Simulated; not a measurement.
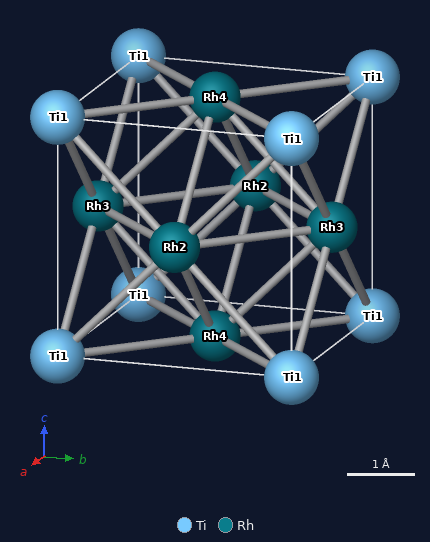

Figure 1. The structure as given in the input (ball-and-stick view of the cell of the calculation, seen slightly off an axis; atoms are numbered from 1 in the order of the input). An atom can appear more than once, as a periodic image.

**TiRh3: single-point calculation**

System: TiRh3 (Pm-3m, 4 atoms in the cell).
Method: DFT LDA, scalar-relativistic, plane waves, PAW, no spin polarisation.

The structure derives from an entry of the Crystallography Open Database. It belongs to a series of runs on one base structure; here: volume × 0.98, shape and atoms relaxed. Figures and captions count atoms from 1; the log counts them from 0 in places.

## Input file
```yaml
crystal:
  lattice:
    - [3.7475701381, 0.0, 0.0]
    - [0.0, 3.7475701381, 0.0]
    - [0.0, 0.0, 3.7475701381]
  atoms:
    - { symbol: Ti, position: [0.0, 0.0, 0.0] }
    - { symbol: Rh, position: [0.0, 0.5, 0.5] }
    - { symbol: Rh, position: [0.5, 0.0, 0.5] }
    - { symbol: Rh, position: [0.5, 0.5, 0.0] }
basis:
  ecutwfc: 420
kpoints:
  mp_grid: { grid: [12, 12, 12] }
hamiltonian:
  xc: lda
scf:
  occupations: { method: fermi_dirac, width: 0.15 }
output:
  forces: true
  stress: true
  eigenvalues: true
```

Run on 1 thread of Arm Neoverse V2, 24 GiB of memory available, shared host.

Launched with:
```bash
dft run input.yaml --threads 1 --pin off --max-ram 3072MiB --backend cpu --events-out ev --progress --plain --runs-dir out
```

## Log
```
band count auto-derived: 39 (N_el = 63.0; filled up to band 32; 38 by the electrons, moments and atoms)
Engine: dft, aarch64-unknown-linux-gnu
Pseudopotentials: kind: paw
Pseudopotential: Ti, paw, valence charge 12, recommended cutoff 420 eV (normal), Ti.paw
Pseudopotential: Rh, paw, valence charge 17, recommended cutoff 420 eV (normal), Rh.paw
Functional definition: SPW92
  exchange = slater_x
  correlation = pw_c
Crystal: 4 atoms, lattice volume = 52.632 Å³
Basis set: ecut = 420 eV, 1021 PW (Γ)
Bands: 39, of which v1, the nominal top of the filled ones, is band 32 counted from 1 (31 counted from 0)
Symmetry: 48 space group operations
Space group: Pm-3m (ITA 221), of the structure as read, at distance tolerance 3.7e-5 Å
k-points: 84 of 1728
Non-local potential: Ti, projectors of the file, l = 0: 3, l = 1: 2, l = 2: 3, l = 3: 1
Non-local potential: Rh, projectors of the file, l = 0: 3, l = 1: 2, l = 2: 2, l = 3: 1
PAW form: soft (Blöchl's): semilocal exchange-correlation on the pseudo side does not see the compensation charge
PAW frozen core: Ti, regenerated for the run's functional, and the local potential with it (the file was generated under x = pbe(κ = 0.804, μ = 0.2195149727645171), c = pbe(β = 0.06672455060314922))
PAW frozen core: Rh, regenerated for the run's functional, and the local potential with it (the file was generated under x = pbe(κ = 0.804, μ = 0.2195149727645171), c = pbe(β = 0.06672455060314922))
PAW one-centre angular grid: Ti, 590 points (default); XC on 64 Gauss nodes
PAW one-centre angular grid: Rh, 590 points (default); XC on 64 Gauss nodes
Initial density: superposition of atomic densities (neutral atoms: chi_scale 0, normalization atom), corrected by the library's trained network
Initial wavefunctions: pseudopotential atomic-orbital guess
Functional: x = slater, c = lda
SCF iter   1: F=—  HF=-21289.009467 eV  |F-HF|=—  |Δ(HF+E_count)|=         —  Δρ=1.87e-2  dr2=2.68e-1  ethr=1.77e-3  ⟨swp⟩=5.1  Hψ=10313  notcnv=0
preconditioner: auto → Kerker (q_TF=auto, 2.811 Å⁻¹)  [metal: Δε(μ)=0.016 eV  Ē_g=5.514 eV  σ=0.150 eV  W_gap=0.03  n_scr=18 (ndim 8)  ℏωp=28.5 eV  f_vac=0.000  D(μ)=3.19/eV (n_scr^D=26)]
SCF iter   2: F=—  HF=-21288.988503 eV  |F-HF|=—  |Δ(HF+E_count)|=   2.10e-2  Δρ=9.10e-3  dr2=6.96e-2  ethr=4.26e-4  ⟨swp⟩=1.0  Hψ=3948  notcnv=0
SCF iter   3: F=—  HF=-21288.981393 eV  |F-HF|=—  |Δ(HF+E_count)|=   7.11e-3  Δρ=1.59e-3  dr2=2.27e-3  ethr=1.10e-4  ⟨swp⟩=1.1  Hψ=3288  notcnv=0
SCF iter   4: F=—  HF=-21288.981105 eV  |F-HF|=—  |Δ(HF+E_count)|=   2.87e-4  Δρ=2.65e-4  dr2=4.97e-5  ethr=3.60e-6  ⟨swp⟩=1.6  Hψ=3658  notcnv=0
SCF iter   5: F=—  HF=-21288.981103 eV  |F-HF|=—  |Δ(HF+E_count)|=   1.97e-6  Δρ=6.01e-5  dr2=7.51e-7  ethr=7.89e-8  ⟨swp⟩=2.1  Hψ=4541  notcnv=0
SCF iter   6: F=-21288.981103 eV  HF=-21288.981103 eV  |F-HF|=1.75e-8  |Δ(HF+E_count)|=   1.61e-7  Δρ=1.17e-5  dr2=4.41e-8  ethr=1.59e-10  ⟨swp⟩=5.1  Hψ=13514  notcnv=0
SCF 1 converged in 6 iterations: F = -21288.981103 eV  dr2 = 4.41e-8
  greatest PAW one-centre occupation: 1.000 electrons in one spin orbital (limit 2), on the Rh atom at site 3 (counted from 0), in its partial waves of l = 0
SCF converged after 6 iterations
Free energy (F): -21288.981103 eV
Harris-Foulkes:  -21288.981103 eV  (|F-HF|=1.75e-8)
Internal energy: -21288.740975 eV  (E = F + TS)
E sigma→0 (E₀):  -21288.861039 eV
Entropy (-TS):   -0.240128 eV (-60.032 meV/atom)
Fermi energy:    21.804397 eV
--- Per-component energies (eV) ---
  E_band       = -334.673280
  E_kinetic    = 2004.421353
  E_local      = -5348.354447  (includes V_loc(G=0)·N_el)
  E_nonlocal   = 1091.462780
  E_hartree    = 1937.717905
  E_xc         = -764.099616
  E_vxc        = -963.456212  (∫ρ·V_xc dr)
  E_paw        = -11390.701350  (= ΣΔE_a)
  E_vpaw       = -994.169338  (= ΣTr[D̂ρ^β])
  E_aug_tail   = 0.002260  (compensation charges beyond the density's cutoff)
  E_ewald      = -8821.383257
  E_core_change = 2.193397  (= ΣΔE_core)
  E_smearing   = -0.240128  (= −TS)
  E_closure    = -0.000000  (closes the sum)
  Σ components = -21288.981103   (vs F -21288.981103, Δ=0.00e0)
--- Forces (eV/Å), atoms counted from 1 ---
  atom   1  Ti     0.00000000     0.00000000    -0.00000000
  atom   2  Rh     0.00000000    -0.00000000     0.00000000
  atom   3  Rh     0.00000000    -0.00000000     0.00000000
  atom   4  Rh     0.00000000     0.00000000     0.00000000
  max |Σ_I F_I| component: 1.29e-28 eV/Å
--- Stress (GPa, compression-positive) ---
        5.845872       0.000000       0.000000
        0.000000       5.845872       0.000000
        0.000000       0.000000       5.845872
  P = ⅓ Tr σ = 5.8459 GPa (58.459 kbar)
--- Band table (eV; the first three rows and the last of 84) ---
  k-point 0: bands = ["-56.6408", "-56.5020", "-56.5020", "-34.4437", "-24.8435", "-24.8435", "-24.8435", "-24.4845", "-24.4845", "-24.4845", "-24.2591", "-24.2591", "-24.2591", "-11.0127", "-11.0127", "-11.0127", "14.0477", "15.4914", "15.9187", "15.9187", "16.1873", "16.1873", "16.1873", "19.4889", "19.4889", "19.4889", "21.5426", "21.5426", "22.6935", "23.2106", "23.2106", "23.2106", "24.6325", "24.6325", "25.3551", "25.3551", "25.3551", "25.5526", "25.5526"]
  k-point 1: bands = ["-56.6387", "-56.5041", "-56.5020", "-34.4439", "-24.8378", "-24.8378", "-24.8340", "-24.4863", "-24.4863", "-24.4852", "-24.2694", "-24.2633", "-24.2633", "-11.0165", "-11.0136", "-11.0136", "14.1455", "15.5567", "15.9684", "15.9964", "16.2252", "16.2518", "16.2518", "19.4259", "19.5255", "19.5255", "21.4613", "21.5572", "22.6109", "22.8533", "22.8533", "23.2108", "24.4817", "24.5775", "24.8175", "24.8175", "25.2623", "25.3519", "26.3827"]
  k-point 2: bands = ["-56.6325", "-56.5102", "-56.5019", "-34.4443", "-24.8212", "-24.8212", "-24.8062", "-24.4918", "-24.4918", "-24.4870", "-24.2995", "-24.2747", "-24.2747", "-11.0267", "-11.0161", "-11.0161", "14.4313", "15.7451", "16.1090", "16.2224", "16.3360", "16.4438", "16.4438", "19.2471", "19.6271", "19.6271", "21.2290", "21.5951", "22.0698", "22.0698", "22.3668", "23.2115", "23.8830", "24.3334", "24.3334", "24.4320", "24.7259", "25.3437", "27.4920"]
  k-point 83: bands = ["-56.5474", "-56.5474", "-56.5474", "-34.4405", "-25.0219", "-24.8013", "-24.8013", "-24.8013", "-24.2857", "-24.2857", "-24.2857", "-24.2741", "-24.2741", "-11.0288", "-11.0288", "-11.0288", "15.9947", "16.0167", "16.0167", "16.0167", "18.6507", "18.6507", "18.6507", "19.4768", "19.4768", "19.4768", "20.0518", "20.0518", "22.7388", "22.7406", "22.7406", "22.7406", "22.9390", "22.9390", "22.9390", "24.5008", "24.5008", "24.5008", "24.7710"]
```

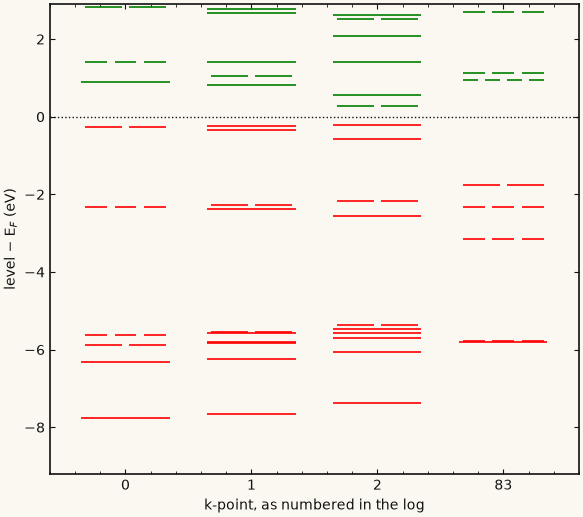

Figure 2. Kohn–Sham levels near the Fermi level (dotted) at the few k-points that the log prints; levels within 0.02 eV of each other stand side by side. The system is metallic on the full mesh.

## Key numbers

| quantity | value |
| --- | --- |
| outcome | converged |
| space group (tolerance 0.01 Å) | Pm-3m (221) |
| electrons treated | 63 |
| free energy | −21288.9811 eV |
| Fermi energy | 21.804 eV |
| gap on the k-point mesh | none (metallic) |
| pressure | 5.85 GPa |
| largest force (length of the vector) | under 0.001 eV/Å |
| wall time | 5.9 s |
| peak memory | 0.4 GiB |

## Notes

Results for this metal are sensitive to the k-point mesh. The cell is under a pressure of 5.8 GPa at this level, so it is not at its equilibrium volume.
